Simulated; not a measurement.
# TiSe3: from a guess to a relaxed structure

Aim: relax a trial structure of TiSe3 and see where it ends.

Program: an electronic-structure code. Level of theory: DFT PBE, scalar-relativistic, plane waves, PAW. These are calculated values, not measurements.

## 1. Starting point

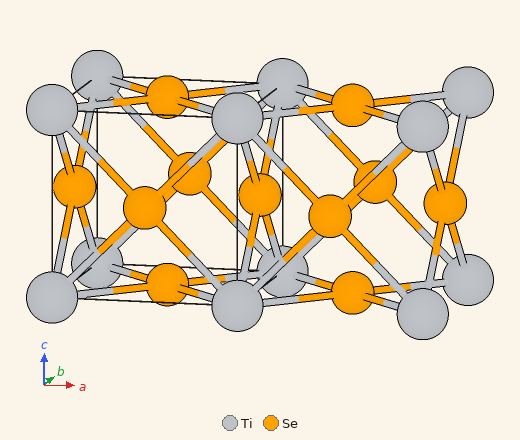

The starting structure, seen slightly off an axis (titanium light grey, selenium orange). 2×1×1 cells are drawn. Atoms on the faces are drawn again on the opposite ones.

Coordinates:

```
CELL_PARAMETERS angstrom
4.65168 0.00000 0.00000
0.00000 4.65168 0.00000
0.00000 0.00000 4.65168
ATOMIC_POSITIONS crystal
Ti 0.00000 0.00000 0.00000
Se 0.00000 0.50000 0.50000
Se 0.50000 0.00000 0.50000
Se 0.50000 0.50000 0.00000
```

The cell is invented: species swapped into a database cell of SrPb3 (Pm-3m, No. 221), with Ti on the Sr sites and Se on the Pb sites. The dimensions are guesses.

## 2. Probe: one point on a coarse mesh

input.yaml

```yaml
crystal:
  lattice:
    - [4.65168449, 0.0, 0.0]
    - [0.0, 4.65168449, 0.0]
    - [0.0, 0.0, 4.65168449]
  atoms:
    - { symbol: Ti, position: [0.0, 0.0, 0.0], spin: 1.0 }
    - { symbol: Se, position: [0.0, 0.5, 0.5] }
    - { symbol: Se, position: [0.5, 0.0, 0.5] }
    - { symbol: Se, position: [0.5, 0.5, 0.0] }
basis:
  ecutwfc: 420
kpoints:
  mp_grid: { grid: [4, 4, 4] }
hamiltonian:
  xc: pbe
scf:
  occupations: { method: gaussian, width: 0.1 }
  lower_state_search: "off"
output:
  forces: true
  stress: true
  eigenvalues: true
  populations: true
magnetization:
  spin_polarized: true
```

Started as:

```
dft run input.yaml --threads 1 --pin off --max-ram 2560MiB --backend cpu --events-out ev --progress --plain --runs-dir out
```

The program printed, cut to the lines that bear on the results:

```text
[...]
SCF converged after 21 iterations
Magnetization: 1.1924 μB (30.5962 up, 29.4038 down)
Absolute magnetization: 2.1164 μB (∫|ρ↑−ρ↓|, with the PAW one-centre terms)
Spin contamination: 0.1870 ħ² per cell (⟨S²⟩ above its minimum at these occupations)
Per-site moments (μB) at R_I (Å): [(1.5095102296419032, 1.356810529312956), (-0.14480881680123453, 1.356810529312956), (-0.14480881680123414, 1.356810529312956), (-0.14480881680123442, 1.356810529312956)]
Free energy (F): -18905.354021 eV
[...]
E sigma→0 (E₀):  -18905.343527 eV
Entropy (-TS):   -0.020989 eV (-5.247 meV/atom)
Fermi energy:    8.320570 eV
[...]
--- Forces (eV/Å), atoms counted from 1 ---
  atom   1  Ti    -0.00000000     0.00000000     0.00000000
  atom   2  Se     0.00000000     0.00000000    -0.00000000
  atom   3  Se     0.00000000     0.00000000     0.00000000
  atom   4  Se     0.00000000     0.00000000     0.00000000
[...]
--- Stress (GPa, compression-positive) ---
      -10.266063       0.000000      -0.000000
        0.000000     -10.266063      -0.000000
        0.000000       0.000000     -10.266063
  P = ⅓ Tr σ = -10.2661 GPa (-102.661 kbar)
--- Band table (eV; the first three rows and the last of 20) ---
[...]
--- Löwdin populations: 4 sites ---
  site symbol       q [e]    m [muB]
     0     Ti     11.1049     1.7023
     1     Se     16.2474    -0.1733
     2     Se     16.2474    -0.1733
     3     Se     16.2474    -0.1733
  spilling = 0.002551 (of n_electrons = 60.000000)
```

Wall time 18 s (1 thread of Intel Xeon at 2.50GHz (Skylake/Cascade Lake), shared host); peak memory 0.42 GiB.

By site:

| atom | moment in the atom's sphere (μB) | Löwdin electrons |
| --- | --- | --- |
| Ti1 | 1.51 | 11.10 |
| Se2 | -0.14 | 16.25 |
| Se3 | -0.14 | 16.25 |
| Se4 | -0.14 | 16.25 |

The Löwdin counts miss 0.15 of the 60 electrons, which the atomic orbitals do not span, so they are no charges.

From the probe: pressure -10.3 GPa, largest force 0.00 eV/Å, gap on this mesh none (metal). A guess like this is first relaxed loosely on the coarse mesh.

## 3. A loose first relaxation

Changes to input.yaml since step 2:

```diff
@@ -26 +26,6 @@
   spin_polarized: true
+relax:
+  adjacent_minimum: "off"
+  f_tol: 0.04
+  max_steps: 70
+  cell: { stress_tol: 0.4 }
```

Started as:

```
dft run input.yaml --threads 1 --pin off --max-ram 2560MiB --backend cpu --events-out ev --progress --plain --runs-dir out
```

The program printed:

```text
Warning: RAYON_NUM_THREADS=1 ignored (pool sized by the plan → 1); use --threads N
Engine: dft, x86_64-unknown-linux-gnu
Pseudopotentials: kind: paw
Pseudopotential: Ti, paw, valence charge 12, recommended cutoff 420 eV (normal), Ti.paw
Pseudopotential: Se, paw, valence charge 16, recommended cutoff 420 eV (normal), Se.paw
Functional definition: PBE
  parameter kappa = 0.804
  parameter beta = 0.06672455060314922
  exchange = pbe_x(kappa = kappa, mu = beta*pi^2/3)
  correlation = pbe_c(beta = beta)
Crystal: 4 atoms, lattice volume = 100.654 Å³
Basis set: ecut = 420 eV, 1935 PW (Γ), exchange–correlation on 64×64×64 points (8 copies of the dense FFT grid, shifted against one another)
Bands: 37, of which v1, the nominal top of the filled ones, is band 30 counted from 1 (29 counted from 0)
Symmetry: 48 space group operations
Space group: Pm-3m (ITA 221), of the structure as read, at distance tolerance 4.7e-5 Å
Magnetic group: BNS 221.92 (UNI 1594), of the structure as read, at distance tolerance 4.7e-5 Å
k-points: 10 of 64
Non-local potential: Ti, projectors of the file, l = 0: 3, l = 1: 2, l = 2: 3, l = 3: 1
Non-local potential: Se, projectors of the file, l = 0: 2, l = 1: 2, l = 2: 3, l = 3: 1
PAW form: soft (Blöchl's): semilocal exchange-correlation on the pseudo side does not see the compensation charge
PAW one-centre angular grid: Ti, 590 points (default); XC on 64 Gauss nodes
PAW one-centre angular grid: Se, 590 points (default); XC on 64 Gauss nodes
Initial density: superposition of atomic densities (chi_scale 0.1, normalization cell, long waves kept (reshape's long-wave potential 0.00 eV rms))
Starting moments: Σ|m| = 1 μB on 1 of 4 sites
Initial wavefunctions: pseudopotential atomic-orbital guess
Functional: x = pbe(κ = 0.804, μ = 0.2195149727645171), c = pbe(β = 0.06672455060314922)
SCF iter   1: F=—  HF=-18909.582904 eV  |F-HF|=—  |Δ(HF+E_count)|=         —  Δρ=1.30e-1 (↑1.30e-1 ↓7.12e-2)  dr2=8.58e1  dr2_m=8.92e-1  M=2.103 μB ∫|m|=2.436 μB  β_m=1.00  ethr=3.10e-3  ⟨swp⟩=5.5  Hψ=2403  notcnv=0
preconditioner: auto → Kerker (q_TF=auto, 2.503 Å⁻¹)  [metal: Δε(μ)=0.066 eV  Ē_g=5.824 eV  σ=0.100 eV  W_gap=0.36  n_scr=26 (ndim 8)  ℏωp=17.4 eV  f_vac=0.000  D(μ)=7.08/eV (n_scr^D=80)]
spin=Collinear: Kerker preconditioning applied to the charge; magnetization (m = ρ↑ − ρ↓) channel mixes plain (no charge-response kernel on spin).
SCF iter   2: F=—  HF=-18908.469132 eV  |F-HF|=—  |Δ(HF+E_count)|=    1.11e0  Δρ=1.04e-1 (↑1.04e-1 ↓2.42e-2)  dr2=2.50e1  dr2_m=1.82e0  M=0.081 μB ∫|m|=0.299 μB  β_m=0.30  ethr=3.10e-3  ⟨swp⟩=3.6  Hψ=1739  notcnv=0  defer=21
SCF iter   3: F=—  HF=-18905.799023 eV  |F-HF|=—  |Δ(HF+E_count)|=    2.67e0  Δρ=5.86e-2 (↑5.86e-2 ↓1.57e-2)  dr2=8.65e0  dr2_m=5.11e-1  M=0.449 μB ∫|m|=0.684 μB  β_m=0.30  ethr=3.10e-3  ⟨swp⟩=3.1  Hψ=1683  notcnv=0  defer=25
SCF iter   4: F=—  HF=-18913.979101 eV  |F-HF|=—  |Δ(HF+E_count)|=    8.18e0  Δρ=1.68e-1 (↑1.68e-1 ↓1.50e-1)  dr2=1.96e2  dr2_m=7.82e-2  M=1.100 μB ∫|m|=1.509 μB  β_m=1.00  ethr=3.10e-3  ⟨swp⟩=3.8  Hψ=1884  notcnv=0  defer=21
SCF iter   5: F=—  HF=-18905.830389 eV  |F-HF|=—  |Δ(HF+E_count)|=    8.15e0  Δρ=5.47e-2 (↑5.47e-2 ↓1.97e-2)  dr2=1.06e1  dr2_m=3.14e-1  M=0.229 μB ∫|m|=0.455 μB  β_m=0.30  ethr=3.10e-3  ⟨swp⟩=3.4  Hψ=1767  notcnv=1  defer=22
SCF iter   6: F=—  HF=-18905.365328 eV  |F-HF|=—  |Δ(HF+E_count)|=   4.65e-1  Δρ=2.33e-2 (↑2.33e-2 ↓1.61e-2)  dr2=2.82e0  dr2_m=1.50e-2  M=0.682 μB ∫|m|=0.877 μB  β_m=1.00  ethr=3.10e-3  ⟨swp⟩=2.2  Hψ=1000  notcnv=0  defer=15
SCF iter   7: F=—  HF=-18905.251246 eV  |F-HF|=—  |Δ(HF+E_count)|=   1.14e-1  Δρ=1.50e-2 (↑6.75e-3 ↓1.50e-2)  dr2=1.38e-1  dr2_m=9.95e-2  M=1.087 μB ∫|m|=1.342 μB  β_m=1.00  ethr=3.10e-3  ⟨swp⟩=2.0  Hψ=901  notcnv=0  defer=14
SCF iter   8: F=—  HF=-18905.291780 eV  |F-HF|=—  |Δ(HF+E_count)|=   4.05e-2  Δρ=7.35e-3 (↑7.03e-3 ↓7.35e-3)  dr2=6.63e-2  dr2_m=3.66e-2  M=1.184 μB ∫|m|=1.702 μB  β_m=1.00  ethr=2.30e-4  ⟨swp⟩=1.6  Hψ=855  notcnv=0  defer=15
SCF iter   9: F=—  HF=-18905.320031 eV  |F-HF|=—  |Δ(HF+E_count)|=   2.83e-2  Δρ=7.14e-3 (↑7.14e-3 ↓4.05e-3)  dr2=1.37e-1  dr2_m=1.47e-2  M=1.218 μB ∫|m|=1.984 μB  β_m=1.00  ethr=1.11e-4  ⟨swp⟩=1.9  Hψ=801  notcnv=0  defer=15
SCF iter  10: F=—  HF=-18905.335727 eV  |F-HF|=—  |Δ(HF+E_count)|=   1.57e-2  Δρ=7.41e-3 (↑7.41e-3 ↓4.29e-3)  dr2=1.80e-1  dr2_m=5.99e-3  M=1.236 μB ∫|m|=2.137 μB  β_m=0.30  ethr=1.11e-4  ⟨swp⟩=2.0  Hψ=899  notcnv=0  defer=13
Mixer restart at iter 10: flushing history
spin-set hold released at iteration 10 (site moments contracting): the magnetisation degrees of freedom join the quasi-Newton model from the next iteration; the mixer history was flushed
SCF iter  11: F=—  HF=-18905.341168 eV  |F-HF|=—  |Δ(HF+E_count)|=   5.44e-3  Δρ=5.09e-3 (↑5.09e-3 ↓3.33e-3)  dr2=6.09e-2  dr2_m=1.64e-3  M=1.205 μB ∫|m|=2.097 μB  β_m=0.51  ethr=1.11e-4  ⟨swp⟩=1.4  Hψ=767  notcnv=0  defer=12
SCF iter  12: F=—  HF=-18905.358219 eV  |F-HF|=—  |Δ(HF+E_count)|=   1.71e-2  Δρ=9.64e-3 (↑9.64e-3 ↓1.72e-3)  dr2=2.37e-1  dr2_m=1.84e-2  M=1.272 μB ∫|m|=2.296 μB  β_m=0.13  ethr=1.02e-4  ⟨swp⟩=2.0  Hψ=1300  notcnv=0  defer=12  recentre
SCF iter  13: F=—  HF=-18905.346162 eV  |F-HF|=—  |Δ(HF+E_count)|=   1.21e-2  Δρ=4.02e-3 (↑4.02e-3 ↓2.38e-3)  dr2=2.98e-2  dr2_m=1.05e-3  M=1.196 μB ∫|m|=2.102 μB  β_m=0.41  ethr=1.02e-4  ⟨swp⟩=2.1  Hψ=1153  notcnv=0  defer=12
SCF iter  14: F=—  HF=-18905.352229 eV  |F-HF|=—  |Δ(HF+E_count)|=   6.07e-3  Δρ=1.14e-3 (↑1.14e-3 ↓3.73e-4)  dr2=7.15e-4  dr2_m=3.71e-4  M=1.191 μB ∫|m|=2.166 μB  β_m=0.71  ethr=4.96e-5  ⟨swp⟩=2.0  Hψ=1273  notcnv=0  defer=12
SCF iter  15: F=—  HF=-18905.353379 eV  |F-HF|=—  |Δ(HF+E_count)|=   1.15e-3  Δρ=7.79e-4 (↑7.79e-4 ↓2.77e-4)  dr2=5.34e-4  dr2_m=2.10e-4  M=1.187 μB ∫|m|=2.154 μB  β_m=0.81  ethr=1.19e-6  ⟨swp⟩=2.0  Hψ=1355  notcnv=0  defer=12
SCF iter  16: F=—  HF=-18905.353914 eV  |F-HF|=—  |Δ(HF+E_count)|=   5.36e-4  Δρ=2.91e-4 (↑2.91e-4 ↓1.52e-4)  dr2=7.62e-5  dr2_m=3.29e-5  M=1.189 μB ∫|m|=2.146 μB  β_m=0.89  ethr=8.90e-7  ⟨swp⟩=2.0  Hψ=1323  notcnv=0  defer=12
SCF iter  17: F=—  HF=-18905.354022 eV  |F-HF|=—  |Δ(HF+E_count)|=   1.08e-4  Δρ=1.79e-4 (↑1.79e-4 ↓4.44e-5)  dr2=1.14e-4  dr2_m=5.78e-6  M=1.190 μB ∫|m|=2.135 μB  β_m=0.94  ethr=1.27e-7  ⟨swp⟩=2.0  Hψ=1338  notcnv=0  defer=12
SCF iter  18: F=—  HF=-18905.354019 eV  |F-HF|=—  |Δ(HF+E_count)|=   2.84e-6  Δρ=3.13e-5 (↑3.13e-5 ↓1.52e-5)  dr2=1.11e-6  dr2_m=2.66e-7  M=1.192 μB ∫|m|=2.135 μB  β_m=0.97  ethr=1.27e-7  ⟨swp⟩=1.9  Hψ=782  notcnv=0  defer=12
SCF iter  19: F=—  HF=-18905.354021 eV  |F-HF|=—  |Δ(HF+E_count)|=   1.51e-6  Δρ=2.79e-5 (↑2.79e-5 ↓4.13e-6)  dr2=1.71e-6  dr2_m=1.72e-7  M=1.193 μB ∫|m|=2.136 μB  β_m=0.97  ethr=1.86e-9  ⟨swp⟩=2.0  Hψ=1326  notcnv=0  defer=12
iter 20 did not close the SCF: its close was put off for a magnetic moment that had not settled (scf_convergence_deferred on its scf_iter line)
SCF iter  20: F=-18905.354021 eV  HF=-18905.354021 eV  |F-HF|=8.07e-8  |Δ(HF+E_count)|=   3.63e-8  Δρ=6.61e-6 (↑6.61e-6 ↓1.61e-6)  dr2=9.70e-8  dr2_m=8.03e-9  M=1.192 μB ∫|m|=2.136 μB  β_m=0.99  ethr=1.67e-10  ⟨swp⟩=5.2  Hψ=2668  notcnv=0
SCF iter  21: F=-18905.354021 eV  HF=-18905.354021 eV  |F-HF|=2.67e-9  |Δ(HF+E_count)|=   2.26e-9  Δρ=1.09e-6 (↑1.09e-6 ↓4.83e-7)  dr2=4.25e-9  dr2_m=1.57e-10  M=1.192 μB ∫|m|=2.136 μB  ethr=1.62e-10  ⟨swp⟩=2.1  Hψ=2164  notcnv=0
SCF 1 converged in 21 iterations: F = -18905.354021 eV  dr2 = 4.25e-9
relax step   1: F+E_penalty+E_count = -18905.35402077 eV  Δ(F+E_penalty+E_count) = +0.000e0 eV  max|allowed force component| = 4.158e-30 eV/Å  Δτ_max = 0.0000 Å  P = -10.266 GPa  Ω = 100.654 Å³  (21 SCF iters, dr2 threshold 1.00e-7 eV, accepted)
[... 19 lines left out ...]
relax step   2: F+E_penalty+E_count = -18906.08188414 eV  Δ(F+E_penalty+E_count) = -7.279e-1 eV  max|allowed force component| = 2.038e-30 eV/Å  Δτ_max = 0.0000 Å  P = -5.451 GPa  Ω = 86.639 Å³  energy of the carried Pulay correction = +9.908e-4 eV  (10 SCF iters, dr2 threshold 4.00e-7 eV, accepted)
[... 15 lines left out ...]
relax step   3: F+E_penalty+E_count = -18906.15347364 eV  Δ(F+E_penalty+E_count) = -7.159e-2 eV  max|allowed force component| = 1.997e-30 eV/Å  Δτ_max = 0.0000 Å  P = +4.903 GPa  Ω = 74.895 Å³  energy of the carried Pulay correction = +1.943e-3 eV  (10 SCF iters, dr2 threshold 4.00e-7 eV, accepted)
[... 18 lines left out ...]
relax step   4: F+E_penalty+E_count = -18906.21596266 eV  Δ(F+E_penalty+E_count) = -6.249e-2 eV  max|allowed force component| = 1.315e-30 eV/Å  Δτ_max = 0.0000 Å  P = -0.657 GPa  Ω = 80.032 Å³  energy of the carried Pulay correction = +1.511e-3 eV  (11 SCF iters, dr2 threshold 4.00e-7 eV, accepted)
[... 11 lines left out ...]
relax step   5: F+E_penalty+E_count = -18906.21748255 eV  Δ(F+E_penalty+E_count) = -1.520e-3 eV  max|allowed force component| = 1.298e-30 eV/Å  Δτ_max = 0.0000 Å  P = -0.014 GPa  Ω = 79.338 Å³  energy of the carried Pulay correction = +1.568e-3 eV  (6 SCF iters, dr2 threshold 4.00e-7 eV, accepted)
[... 12 lines left out ...]
relax step   6: F+E_penalty+E_count = -18906.21563784 eV  Δ(F+E_penalty+E_count) = +1.845e-3 eV  max|allowed force component| = 2.235e-30 eV/Å  Δτ_max = 0.0000 Å  P = -0.014 GPa  Ω = 79.338 Å³  stress off target by 1.40e-2 GPa  SCF on the basis re-selected at this cell (its energy is not comparable with the rows above)  (6 SCF iters)
basis re-selected at this cell: Δ(F+E_penalty+E_count) = +1.845e-3 eV, ΔP = +0.001 GPa vs the last step (what re-selecting the basis moved, of the pressure what is left beyond the Pulay correction that the steps carried, after the strain that the cell walked since its last selection, with what the two solves' SCF thresholds leave and, on support functions, any second-order correction that the steps lacked; it is no measure of the basis error at this ecutwfc). The dense FFT grid was sized anew with the basis: this SCF ran on 30×30×30 points, the steps before it on 32×32×32, so part of this shift can come from that change (see relax.cell in the input reference). This SCF's stress stands 1.40e-2 GPa from its target on what of the cell is left free (relax.cell.stress_tol is 4.00e-1 GPa) and its largest allowed force component is 2.24e-30 eV/Å (relax.f_tol is 4.00e-2 eV/Å): within both
SCF converged after 6 iterations
Magnetization: 1.1846 μB (30.5923 up, 29.4077 down)
Absolute magnetization: 1.7531 μB (∫|ρ↑−ρ↓|, with the PAW one-centre terms)
Spin contamination: 0.0851 ħ² per cell (⟨S²⟩ above its minimum at these occupations)
Per-site moments (μB) at R_I (Å): [(1.284687886733621, 1.2533425179111874), (-0.08709648345662079, 1.2533425179111874), (-0.08709648345662052, 1.2533425179111874), (-0.08709648345662134, 1.2533425179111874)]
Free energy (F): -18906.215638 eV
Harris-Foulkes:  -18906.215638 eV  (|F-HF|=3.67e-10)
Internal energy: -18906.199109 eV  (E = F + TS)
E sigma→0 (E₀):  -18906.207373 eV
Entropy (-TS):   -0.016529 eV (-4.132 meV/atom)
Fermi energy:    12.154483 eV
--- Per-component energies (eV) ---
  E_band       = -1177.109677
  E_kinetic    = 624.041198
  E_local      = -7116.191858  (includes V_loc(G=0)·N_el)
  E_nonlocal   = -1772.356544
  E_hartree    = 3510.559948
  E_xc         = -408.828815
  E_vxc        = -414.838446  (∫ρ·V_xc dr)
  E_paw        = -6784.078849  (= ΣΔE_a)
  E_vpaw       = 481.117225  (= ΣTr[D̂ρ^β])
  E_aug_tail   = -0.001631  (compensation charges beyond the density's cutoff)
  E_ewald      = -6959.342559
  E_smearing   = -0.016529  (= −TS)
  E_closure    = -0.000000  (closes the sum)
  Σ components = -18906.215638   (vs F -18906.215638, Δ=0.00e0)
--- Forces (eV/Å), atoms counted from 1 ---
  atom   1  Ti     0.00000000     0.00000000    -0.00000000
  atom   2  Se    -0.00000000     0.00000000    -0.00000000
  atom   3  Se    -0.00000000    -0.00000000    -0.00000000
  atom   4  Se     0.00000000     0.00000000    -0.00000000
  max |Σ_I F_I| component: 1.77e-30 eV/Å
--- Stress (GPa, compression-positive) ---
       -0.013973      -0.000000       0.000000
       -0.000000      -0.013973      -0.000000
        0.000000      -0.000000      -0.013973
  P = ⅓ Tr σ = -0.0140 GPa (-0.140 kbar)
--- Band table (eV; the first three rows and the last of 20) ---
  k-point 0 ↑: bands = ["-46.0134", "-36.4009", "-36.3927", "-36.3927", "-36.3722", "-36.3722", "-36.3722", "-36.3560", "-36.3560", "-36.3560", "-36.2781", "-36.2781", "-36.2781", "-36.2779", "-36.2779", "-36.2694", "-22.2790", "-22.2790", "-22.2790", "-3.8037", "0.1629", "0.1629", "6.4500", "6.4500", "6.4500", "10.8478", "10.8478", "10.8478", "11.5367", "11.5367", "11.8403", "11.8403", "11.8403", "12.4076", "13.0848", "13.0848", "13.0848"]
[... 3 lines left out ...]
--- Relaxed structure (5 steps of the walk, 5 accepted, 1 SCFs on fresh bases) ---
  F+E_penalty+E_count = -18906.21563784 eV   max|allowed force component| = 2.235e-30 eV/Å   (the final SCF, on the basis selected at the relaxed cell)
  cell:  # Å, volume = 79.3382 Å³
    - [4.296955120312352, 9.46915555990391e-34, -3.9160575535873787e-33]
    - [-8.024708101613468e-35, 4.296955120312352, -1.79753461476142e-33]
    - [-2.8888949165808534e-33, -1.79753461476142e-33, 4.296955120312351]
  atoms:
    - { symbol: Ti, position: [-3.018957800765722e-35, 1.1860191360209539e-36, 8.625593716556145e-37] }
    - { symbol: Se, position: [4.226540921085289e-35, 0.5, 0.5] }
    - { symbol: Se, position: [0.5, -5.7144558371772935e-36, 0.5] }
    - { symbol: Se, position: [0.5, 0.5, -4.31279685824841e-36] }
--- Löwdin populations: 4 sites ---
  site symbol       q [e]    m [muB]
     0     Ti     11.2652     1.5194
     1     Se     16.1741    -0.1176
     2     Se     16.1741    -0.1176
     3     Se     16.1741    -0.1176
  spilling = 0.003542 (of n_electrons = 60.000000)
```

Run time: 63 s. Hardware: 1 thread of Intel Xeon at 2.50GHz (Skylake/Cascade Lake), shared host; peak memory 0.44 GiB.

Relaxation path:

| step | E - E(step 1) (eV/cell) | largest force component (eV/Å) | pressure (GPa) | volume (Å³) |
| --- | --- | --- | --- | --- |
| 1 | 0.0000 | 0.0000 | -10.27 | 100.65 |
| 2 | -0.7279 | 0.0000 | -5.45 | 86.64 |
| 3 | -0.7995 | 0.0000 | 4.90 | 74.89 |
| 4 | -0.8619 | 0.0000 | -0.66 | 80.03 |
| 5 | -0.8635 | 0.0000 | -0.01 | 79.34 |
| 6 | -0.8616 | 0.0000 | -0.01 | 79.34 |

Step 1 is the start. Step 6 repeats the geometry before it on a plane-wave basis chosen anew for that cell, so its energy need not be comparable with the rows above.

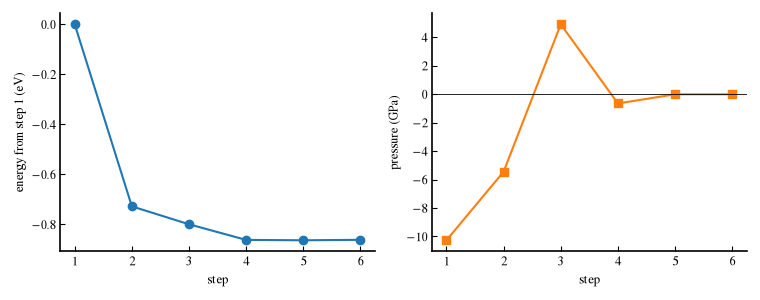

Energy and pressure along the relaxation.

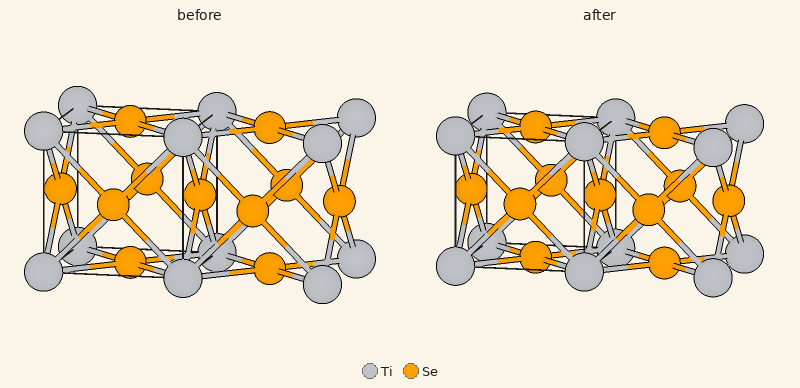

The structure before (left) and after (right) the relaxation, drawn at the same scale.

|  | before | after | change |
| --- | --- | --- | --- |
| a (Å) | 4.652 | 4.297 | -7.6 % |
| b (Å) | 4.652 | 4.297 | -7.6 % |
| c (Å) | 4.652 | 4.297 | -7.6 % |
| volume (Å³/atom) | 25.16 | 19.83 | -21.2 % |
| shortest distance (Å) | 3.289 | 3.038 | -7.6 % |
| space group (0.01 Å) | Pm-3m | Pm-3m | same |

Forces and stress were held to the start's 48 operations: a distortion of lower symmetry was not tested.

By site:

| atom | moment in the atom's sphere (μB) | Löwdin electrons |
| --- | --- | --- |
| Ti1 | 1.28 | 11.27 |
| Se2 | -0.09 | 16.17 |
| Se3 | -0.09 | 16.17 |
| Se4 | -0.09 | 16.17 |

The Löwdin counts miss 0.21 of the 60 electrons, which the atomic orbitals do not span, so they are no charges.

[end of part 1 of 3]
